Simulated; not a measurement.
System: GdSn3, space group Pm-3m.

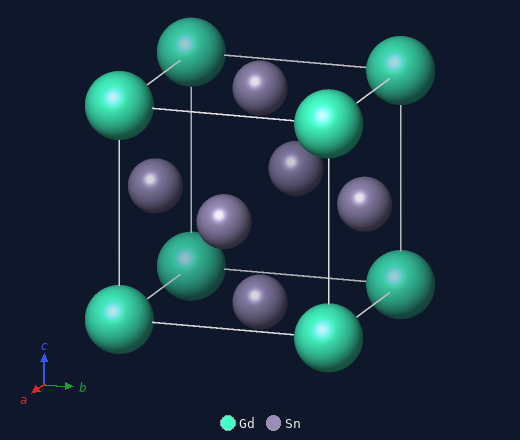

The structure (gadolinium teal, tin purple). Some periodic images of atoms are drawn too.

```cif
data_structure
_symmetry_space_group_name_H-M 'P 1'
_symmetry_Int_Tables_number 1
_cell_length_a 4.6700
_cell_length_b 4.6700
_cell_length_c 4.6700
_cell_angle_alpha 90.000
_cell_angle_beta 90.000
_cell_angle_gamma 90.000
_cell_volume 101.85
loop_
_atom_site_label
_atom_site_type_symbol
_atom_site_fract_x
_atom_site_fract_y
_atom_site_fract_z
_atom_site_occupancy
Gd1 Gd 0.00000 0.00000 0.00000 1
Sn2 Sn 0.00000 0.50000 0.50000 1
Sn3 Sn 0.50000 0.00000 0.50000 1
Sn4 Sn 0.50000 0.50000 0.00000 1
```

Method: PBEsol with U = 6 eV on Gd f; plane-wave spin-polarised DFT, collinear, default PAW files, self-consistent single point. Settings: cutoff 420 eV, 8×8×8 k-mesh, Fermi-Dirac occupations, smearing width 0.1 eV, search for lower states off, initial order ferro +, supercell matrix ([1, 0, 0], [0, 1, 0], [0, 0, 1]), start orbitals atoms, PAW set soft 2, starting moments 7 0 0 0 μB. The run is spin-polarised. Functional: PBEsol with U = 6 eV on Gd f. The cell is a database entry; whether it is the phase that this substance takes at low temperature was not checked, so the results belong to this structure alone. The program's own search for lower states was off in the run that this rests on. The 4f shell is half filled, so it carries no orbital moment to first order.

Question: Predict the site moment.

By Hund's rule a half-filled 4f shell holds seven parallel spins, so Gd carries about 7 μB. The site moments add up to 7.08 μB, near the cell's 7.15 μB; the rest lies between the atoms. Symmetry leaves 2 kinds of site among the 4 atoms, and equivalent atoms carry values of equal size. Of the site moment by atom, the largest in size is 7.12 μB, on Gd1.

Site moment by atom:

| atom | site moment (μB) |
| --- | --- |
| Gd1 | 7.12 |
| Sn2 | -0.01 |
| Sn3 | -0.01 |
| Sn4 | -0.01 |

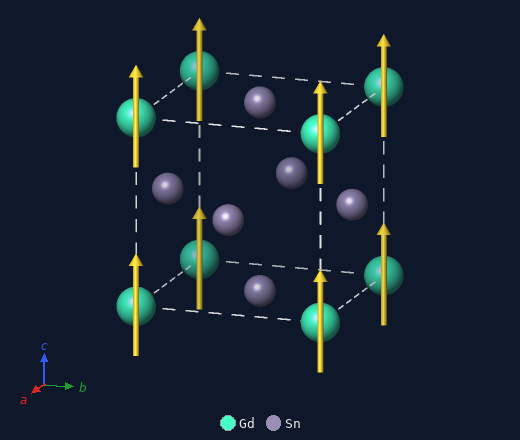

Site moment as arrows, the longest 7.12 μB. Up and down stand for the sign. Arrows give size and sign along the axis of quantisation, drawn up and down the page.

Measured cost: 7.8 s on 4 threads of Arm Neoverse V1, shared host (SCF, PBEsol+U, spin-polarised, GdSn3, 4 atoms, k-mesh 8×8×8, cutoff 420 eV).

[Logs and program files are shortened in this print: banners, set-up blocks, solver, clock and traceback lines can be left out without a mark of their own.]

[Logs are printed without paths, hosts, clocks, repeated set-up lines and the standing remarks that a program may print on its own settings, such as how far it seeks lower states.]

[Hosts, paths, dates, database ids (printed as entryN), source tags and the programs' standing remarks are cut or masked in the printed files.]

[Where a cell is said to come from a database of computed structures, the database is the Materials Project.]
